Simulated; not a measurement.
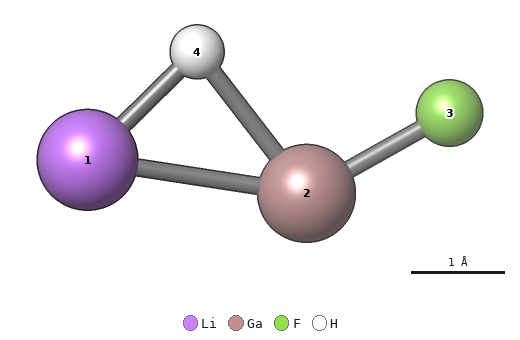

The structure (ball-and-stick view, seen on its broad side; atoms are numbered from 1 in the order of the input). Sticks mark near contacts.

## Single-point calculation, with input and output: GaLiHF

- system: GaLiHF
- method: RKS PBE-D4/def2-TZVPP

The geometry comes from this level: PBE0-D4/def2-TZVP.

**Input file**
```yaml
crystal:
  periodic: [false, false, false]
  atoms:
    - {symbol: Li, position_ang: [-2.908290, -0.323558, 0.062003]}
    - {symbol: Ga, position_ang: [-0.537735, 0.151561, 0.083423]}
    - {symbol: F, position_ang: [0.736592, 0.900271, 1.075461]}
    - {symbol: H, position_ang: [-2.055917, 0.449500, 1.266660]}
basis:
  gaussian: {orbitals: def2-TZVPP}
hamiltonian: {xc: pbe, dispersion: d4}
```

Launched with:
```bash
dft run in.yaml --threads 2 --pin off --events-out ev --progress --plain --max-ram 4352MiB
```

**Output**
```
Functional definition: PBE
  name "PBE"
  cite "Perdew, Burke & Ernzerhof, Phys. Rev. Lett. 77, 3865 (1996) doi:10.1103/PhysRevLett.77.3865"
  parent pbe
  parameter kappa = 0.804
  parameter beta = 0.06672455060314922
  exchange = pbe_x(kappa = kappa, mu = beta*pi^2/3)
  correlation = pbe_c(beta = beta)
728 factors; their error is unknown
mean field evaluation 1: about -55302.5761 eV, gradient 5.2e1 eV
mean field evaluation 2: about -55166.6011 eV, gradient 2.4e2 eV
mean field evaluation 4: about -55306.0502 eV, gradient 2.2e1 eV
mean field evaluation 8: about -55306.7833 eV, gradient 4.1e-2 eV
mean field -55306.76780450 eV, -2032.4862285418 hartree, gradient 5.8e-5 eV, S^2 0.000000; 0 other end points of the search recorded, 0 dependent functions left out
reference -55306.76784239 eV, -2032.4862299342 hartree; 22, 22 occupied and 90, 90 virtual orbitals, 728 factors
Total energy: -55306.81824618 eV, -2032.4880822391 hartree
```

**Summary**

```json
{"quantity": "outcome", "value": "converged"}
{"quantity": "total energy", "value": "−55306.8182 eV"}
{"quantity": "mean-field energy", "value": "−55306.7678 eV"}
{"quantity": "dispersion energy", "value": "−0.0504 eV"}
{"quantity": "SCF solution under orbital rotations", "value": "stable"}
{"quantity": "hardware", "value": "2 threads of Intel Xeon @ 2.50GHz, 15 GiB of memory available, shared host"}
{"quantity": "wall time", "value": "0.9 s (CPU time 1.6 s)"}
{"quantity": "peak memory", "value": "0.14 GiB"}
```
